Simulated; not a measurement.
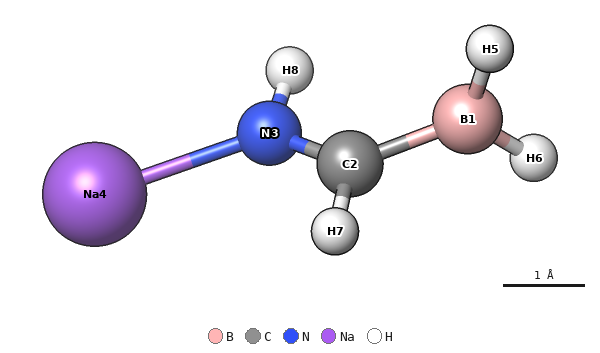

Figure 1. The structure as given in the input (ball-and-stick view, seen at a tilt; atoms are numbered from 1 in the order of the input). Sticks mark near contacts. Bond lengths as drawn: B–C 1.56 Å, B–H 1.19 Å, C–H 1.10 Å, C–N 1.28 Å, H–N 1.02 Å and N–Na 2.29 Å.

## CH$_{4}$BNNa (charge +1): single-point calculation

System: CH$_{4}$BNNa, charge +1, SMILES B[CH+][NH][Na].
Method: RKS wB97M-V/def2-TZVPP.

The geometry is a minimum found at another level. The geometry comes from this level: PBE0-D4/def2-TZVP.

Log
```
Functional definition: wB97M-V
  name "wB97M-V"
  cite "Mardirossian & Head-Gordon, J. Chem. Phys. 144, 214110 (2016) doi:10.1063/1.4952647"
  cite "Becke, J. Chem. Phys. 107, 8554 (1997) doi:10.1063/1.475007"
  cite "Vydrov & Van Voorhis, J. Chem. Phys. 133, 244103 (2010) doi:10.1063/1.3521275"
  # Of w^i u^j: cxij and so on, Table III.
  parameter omega = 0.3/bohr
  parameter cx = 0.15
  parameter cx01 = 1.007
  parameter cx10 = 0.259
  parameter css00 = 0.443
  parameter css04 = -1.437
  parameter css10 = -4.535
  parameter css20 = -3.390
  parameter css43 = 4.278
  parameter cos00 = 1.000
  parameter cos10 = 1.358
  parameter cos20 = 2.924
  parameter cos21 = -8.812
  parameter cos60 = -1.390
  parameter cos61 = 9.142
  parameter b = 6.0
  parameter c = 0.01
  gx(w, u) = 1 - cx + cx01*u + cx10*w
  gss(w, u) = css00 + css04*u^4 + css10*w + css20*w^2 + css43*w^4*u^3
  gos(w, u) = cos00 + cos10*w + (cos20 + cos21*u)*w^2 + (cos60 + cos61*u)*w^6
  exchange = spin_sum(e_x_unif_sr(omega)*gx(b97_w, b97_u_x)) + cx*exact_x_sr(omega) + exact_x_lr(omega)
  correlation = spin_sum(e_c_pw_mod_same_spin*gss(b97_w, b97_u_same))
      + integral(e_c_pw_mod_opposite_spin*gos(b97_w_opposite, b97_u_opposite)) + vv10(b, c)
1017 factors; their error is unknown
324 factors; integrals over basis functions are off by at most 2.5e-5 eV
mean field evaluation 1: about -7667.7271 eV, gradient 7.0e1 eV
mean field evaluation 2: about -7667.0416 eV, gradient 7.1e1 eV
mean field evaluation 4: about -7677.8573 eV, gradient 4.5e0 eV
mean field evaluation 8: about -7677.9093 eV, gradient 4.2e-2 eV
mean field evaluation 16: about -7677.9144 eV, gradient 4.9e-5 eV
mean field -7677.91442367 eV, -282.1581507927 hartree, gradient 4.9e-5 eV, S^2 0.000000; 0 other end points of the search recorded, 0 dependent functions left out
reference -7677.91449273 eV, -282.1581533306 hartree; 16, 16 occupied and 165, 165 virtual orbitals, 1017 factors
Total energy: -7677.91449273 eV, -282.1581533306 hartree
```

This output came from the following input.

Input file
```yaml
crystal:
  periodic: [false, false, false]
  atoms:
    - {symbol: B, position_ang: [0.167571, 1.356786, -0.511251]}
    - {symbol: C, position_ang: [-0.046602, -0.175971, -0.345489]}
    - {symbol: N, position_ang: [-0.084874, -0.880334, 0.723015]}
    - {symbol: Na, position_ang: [-0.394250, -3.128425, 1.053713]}
    - {symbol: H, position_ang: [1.272946, 1.777391, -0.652282]}
    - {symbol: H, position_ang: [-0.780860, 2.077011, -0.531314]}
    - {symbol: H, position_ang: [-0.183694, -0.724460, -1.289536]}
    - {symbol: H, position_ang: [0.049774, -0.301998, 1.553164]}
basis:
  gaussian: {orbitals: def2-TZVPP}
total_charge: 1
hamiltonian: {xc: {name: wB97M-V}}
```

Launch command:
```bash
dft run in.yaml --threads 2 --pin off --events-out ev --progress --plain --max-ram 4352MiB
```

Summary

- outcome: converged
- total energy: −7677.9145 eV
- SCF solution under orbital rotations: stable
- hardware: 2 threads of Arm Neoverse V1, 95 GiB of memory available, shared host
- wall time: 11 s (CPU time 21 s)
- peak memory: 0.5 GiB
